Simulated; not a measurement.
# SiN2 (triplet): a spread of methods, bases and active spaces at a displaced geometry (v2)

What do other methods, bases and active spaces give for SiN2 (triplet) at this geometry, and how long do they take?

The runs use an electronic-structure code, Gaussian basis; the settings change from run to run.

**1. The system**

The geometry is a PBE0/def2-TZVP stationary point (not a proven minimum) with its atoms shifted at random (size 0.100 Å).

3 atoms, charge 0, spin multiplicity 3.

Atoms are counted from 1 here; the program's logs count them from 0.

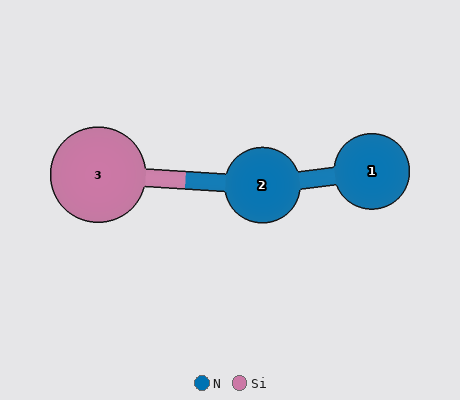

The structure; nitrogen blue, silicon pink; atoms are numbered from 1 in the order of the file.

**2. CCSD(T) on UHF/cc-pVDZ**

The input, in.yaml:

```yaml
crystal:
  periodic: [false, false, false]
  atoms:
    - {symbol: N, position_ang: [0.084376, 0.005225, -1.343002]}
    - {symbol: N, position_ang: [-0.080498, 0.013599, -0.194709]}
    - {symbol: Si, position_ang: [-0.003878, -0.018825, 1.537711]}
basis:
  gaussian: {orbitals: cc-pVDZ}
magnetization: {spin_polarized: true, initial_magnetization: 2}
correlation: {method: ccsd_t, electrons: valence}
```

Run with:

```bash
$ dft run in.yaml --threads 1 --pin off --events-out ev --progress --plain --max-ram 2393MiB
```

Log, shortened:

```text
Functional definition: HF
  name "HF"
  cite "Fock, Z. Phys. 61, 126 (1930) doi:10.1007/BF01340294"
  parent pbe
[...]
461 factors; integrals over basis functions are off by at most 6.6e-4 eV
[...]
mean field -10824.38228702 eV, -397.7887120182 hartree, gradient 2.6e-6 eV, S^2 2.323123; 8 other end points of the search recorded, 0 dependent functions left out
determinant -10824.38228702 eV, -397.7887120182 hartree, with singles and doubles -10834.80828224 eV, -398.1718602755 hartree
determinant -10822.12677814 eV, -397.7058235955 hartree, with singles and doubles -10832.13162574 eV, -398.0734949632 hartree
determinant -10822.05310982 eV, -397.7031163349 hartree, with singles and doubles -10832.05148900 eV, -398.0705499924 hartree
7 core orbitals not correlated: weight in the atoms' cores, before any rotation towards them, 1.000 or more for the frozen orbitals, at most 0.000 for the correlated occupied ones
reference -10824.38228702 eV, -397.7887120182 hartree; 8, 6 occupied and 31, 33 virtual orbitals, 461 factors
second order -9.29126687 eV of doubles, -0.00000000 eV of singles
cycle   1  -10.42793463 eV  change   -1.9e-3 eV  update   4.0e-3
[...]
cycle   8  -10.43625722 eV  change   -7.8e-6 eV  update   1.3e-5
perturbative correction -0.46916588 eV, -0.0172415281 hartree
Total energy: -10835.28771012 eV, -398.1894789251 hartree
```

Run time: 2.4 s. Hardware: 1 thread of Intel Xeon 6975P-C, shared host.

From the report: ⟨S²⟩ of the determinant 2.323 (pure triplet: 2.00); correlation -10.9054 eV; T1 0.049; largest double amplitude 0.09.

**3. CASSCF(2,3)/cc-pVDZ**

Changes to in.yaml since step 2:

```diff
@@ -8,3 +8,3 @@
   gaussian: {orbitals: cc-pVDZ}
-magnetization: {spin_polarized: true, initial_magnetization: 2}
-correlation: {method: ccsd_t, electrons: valence}
+magnetization: {spin_polarized: false, initial_magnetization: 2}
+correlation: {active_space: {window: {electrons: 2, orbitals: 3}}}
```

Same command.

Log:

```text
Functional definition: HF
  name "HF"
  cite "Fock, Z. Phys. 61, 126 (1930) doi:10.1007/BF01340294"
  parent pbe
  exchange = exact_x
  correlation = 0
461 factors; integrals over basis functions are off by at most 6.6e-4 eV
mean field evaluation 1: about -10822.0526 eV, gradient 1.5e1 eV
mean field evaluation 2: about -10822.1572 eV, gradient 1.5e1 eV
mean field evaluation 4: about -10823.4518 eV, gradient 3.2e0 eV
mean field evaluation 8: about -10823.5428 eV, gradient 7.3e-1 eV
mean field evaluation 16: about -10823.5521 eV, gradient 1.6e-6 eV
mean field evaluation 32: about -10823.5494 eV, gradient 2.4e-1 eV
mean field evaluation 64: about -10821.5055 eV, gradient 9.4e0 eV
mean field -10823.55210662 eV, -397.7582034513 hartree, gradient 1.6e-6 eV, S^2 2.000000; 6 other end points of the search recorded, 0 dependent functions left out
reference -10823.55210662 eV, -397.7582034513 hartree; 15, 13 occupied and 31, 33 virtual orbitals, 461 factors
state -10823.55210662 eV, -397.7582034513 hartree
Total energy: -10823.55210662 eV, -397.7582034513 hartree
```

Run time: 0.72 s. Hardware: 1 thread of Intel Xeon 6975P-C, shared host.

From the report: 9 determinants; active occupations 1.00, 1.00, 0.00. With so small a space the active step adds no correlation: the energy is the mean field's.

**4. HF/6-31G***

The input, in.yaml:

```yaml
crystal:
  periodic: [false, false, false]
  atoms:
    - {symbol: N, position_ang: [0.084376, 0.005225, -1.343002]}
    - {symbol: N, position_ang: [-0.080498, 0.013599, -0.194709]}
    - {symbol: Si, position_ang: [-0.003878, -0.018825, 1.537711]}
basis:
  gaussian: {orbitals: "6-31G*", fitting: {mean_field: def2-universal-jkfit}}
magnetization: {spin_polarized: true, initial_magnetization: 2}
hamiltonian: {xc: hf}
output: {forces: true, orbitals: {seedname: orbitals}}
```

The command is unchanged.

Log, shortened:

```text
Functional definition: HF
  name "HF"
  cite "Fock, Z. Phys. 61, 126 (1930) doi:10.1007/BF01340294"
  parent pbe
[...]
282 factors; integrals over basis functions are off by at most 3.5e-2 eV
[...]
mean field -10823.64741262 eV, -397.7617058821 hartree, gradient 1.0e-5 eV, S^2 2.315452; 0 other end points of the search recorded, 0 dependent functions left out
[...]
reference -10823.64741262 eV, -397.7617058821 hartree; 15, 13 occupied and 34, 36 virtual orbitals, 282 factors
Total energy: -10823.64741262 eV, -397.7617058821 hartree
Atom 0 at     0.084376     0.005225    -1.343002 Å, force    -0.502863     0.052746     1.341615 eV/Å
Atom 1 at    -0.080498     0.013599    -0.194709 Å, force     0.714763    -0.083876    -1.199817 eV/Å
Atom 2 at    -0.003878    -0.018825     1.537711 Å, force    -0.211900     0.031130    -0.141798 eV/Å
Dipole moment:     0.001707     0.000433    -0.053153 e Å
```

It took 0.39 s on 1 thread of Intel Xeon 6975P-C, shared host.

From the report: ⟨S²⟩ of the determinant 2.315 (pure triplet: 2.00).

**5. MP2 on UHF/cc-pVDZ**

The input, in.yaml:

```yaml
crystal:
  periodic: [false, false, false]
  atoms:
    - {symbol: N, position_ang: [0.084376, 0.005225, -1.343002]}
    - {symbol: N, position_ang: [-0.080498, 0.013599, -0.194709]}
    - {symbol: Si, position_ang: [-0.003878, -0.018825, 1.537711]}
basis:
  gaussian: {orbitals: cc-pVDZ}
magnetization: {spin_polarized: true, initial_magnetization: 2}
correlation: {method: mp2, electrons: outside_noble_gas}
```

Same command.

Log:

```text
Functional definition: HF
  name "HF"
  cite "Fock, Z. Phys. 61, 126 (1930) doi:10.1007/BF01340294"
  parent pbe
  exchange = exact_x
  correlation = 0
461 factors; integrals over basis functions are off by at most 6.6e-4 eV
mean field evaluation 1: about -10821.1545 eV, gradient 1.6e1 eV
mean field evaluation 2: about -10821.2678 eV, gradient 1.6e1 eV
mean field evaluation 4: about -10823.7744 eV, gradient 4.0e0 eV
mean field evaluation 8: about -10824.3656 eV, gradient 4.4e-1 eV
mean field evaluation 16: about -10824.3823 eV, gradient 2.6e-5 eV
mean field evaluation 32: about -10824.0771 eV, gradient 1.9e0 eV
mean field -10824.38228702 eV, -397.7887120182 hartree, gradient 2.6e-6 eV, S^2 2.323123; 8 other end points of the search recorded, 0 dependent functions left out
7 core orbitals not correlated: weight in the atoms' cores, before any rotation towards them, 1.000 or more for the frozen orbitals, at most 0.000 for the correlated occupied ones
reference -10824.38228702 eV, -397.7887120182 hartree; 8, 6 occupied and 31, 33 virtual orbitals, 461 factors
second order -9.29126687 eV of doubles, -0.00000000 eV of singles
Total energy: -10833.67355389 eV, -398.1301597779 hartree
```

Wall time 0.63 s (1 thread of Intel Xeon 6975P-C, shared host).

From the report: ⟨S²⟩ of the determinant 2.323 (pure triplet: 2.00).

**6. CCSDT on ROHF/6-31G**

The input, in.yaml:

```yaml
crystal:
  periodic: [false, false, false]
  atoms:
    - {symbol: N, position_ang: [0.084376, 0.005225, -1.343002]}
    - {symbol: N, position_ang: [-0.080498, 0.013599, -0.194709]}
    - {symbol: Si, position_ang: [-0.003878, -0.018825, 1.537711]}
basis:
  gaussian: {orbitals: 6-31G}
magnetization: {spin_polarized: false, initial_magnetization: 2}
hamiltonian: {pseudopotentials: {relativity: scalar}}
correlation: {method: ccsdt, electrons: outside_noble_gas}
scf: {lower_state_search: full}
```

The command is unchanged.

Log, shortened:

```text
Functional definition: HF
  name "HF"
  cite "Fock, Z. Phys. 61, 126 (1930) doi:10.1007/BF01340294"
  parent pbe
[...]
673 factors; integrals over basis functions are off by at most 5.8e-8 eV
[...]
mean field -10837.18361755 eV, -398.2591522382 hartree, gradient 1.4e-6 eV, S^2 2.000000; 23 other end points of the search recorded, 0 dependent functions left out
[...]
determinant -10837.18361755 eV, -398.2591522382 hartree, with singles and doubles -10844.86075141 eV, -398.5412817038 hartree
determinant -10837.17231027 eV, -398.2587367031 hartree, with singles and doubles -10844.85962437 eV, -398.5412402858 hartree
determinant -10837.12470203 eV, -398.2569871326 hartree, with singles and doubles -10844.85984244 eV, -398.5412482996 hartree
determinant -10835.70384372 eV, -398.2047715529 hartree, with singles and doubles -10842.24399240 eV, -398.4451175838 hartree
[...]
determinant -10833.74712431 eV, -398.1328634407 hartree, with singles and doubles -10841.59240192 eV, -398.4211720752 hartree
determinant -10837.18361755 eV, -398.2591522382 hartree, with singles and doubles -10844.85854618 eV, -398.5412006630 hartree
determinant -10837.17231027 eV, -398.2587367031 hartree, with singles and doubles -10844.85746666 eV, -398.5411609913 hartree
determinant -10837.12470203 eV, -398.2569871326 hartree, with singles and doubles -10844.85869139 eV, -398.5412059993 hartree
[...]
7 core orbitals not correlated: weight in the atoms' cores, before any rotation towards them, 1.000 or more for the frozen orbitals, at most 0.000 for the correlated occupied ones
reference -10837.12470203 eV, -398.2569871326 hartree; 8, 6 occupied and 16, 18 virtual orbitals, 673 factors
second order -7.73682717 eV of doubles, -0.14117331 eV of singles
cycle   1  -7.21426394 eV  change    6.7e-1 eV  update   1.2e-1
[...]
cycle  18  -8.06454934 eV  change    6.2e-7 eV  update   4.1e-7
Total energy: -10845.18925137 eV, -398.5533538544 hartree
Relativity: scalar
```

It took 6 s on 1 thread of Intel Xeon 6975P-C, shared host.

From the report: correlation -8.0645 eV; T1 0.027; largest double amplitude 0.13.

**7. The runs in one table**

```csv
level,correlated,functions,energy (eV),time
CCSD(T) on UHF/cc-pVDZ,valence,46,-10835.2877,2.4 s
"CASSCF(2,3)/cc-pVDZ",,46,-10823.5521,0.72 s
HF/6-31G*,,49,-10823.6474,0.39 s
MP2 on UHF/cc-pVDZ,outside noble gas,46,-10833.6736,0.63 s
CCSDT on ROHF/6-31G (relativity set),outside noble gas,31,-10845.1893,6 s
```

**8. What came out**

| quantity | value |
| --- | --- |
| runs | 5 |
| quickest | HF/6-31G*, 0.39 s |
| slowest | CCSDT on ROHF/6-31G (relativity set), 6 s |

In words: Total energies in different bases, with other cores or another treatment of relativity can't be set against each other. CCSDT on ROHF/6-31G (relativity set) took 15 times as long as HF/6-31G*; the jobs differ in more than the method.
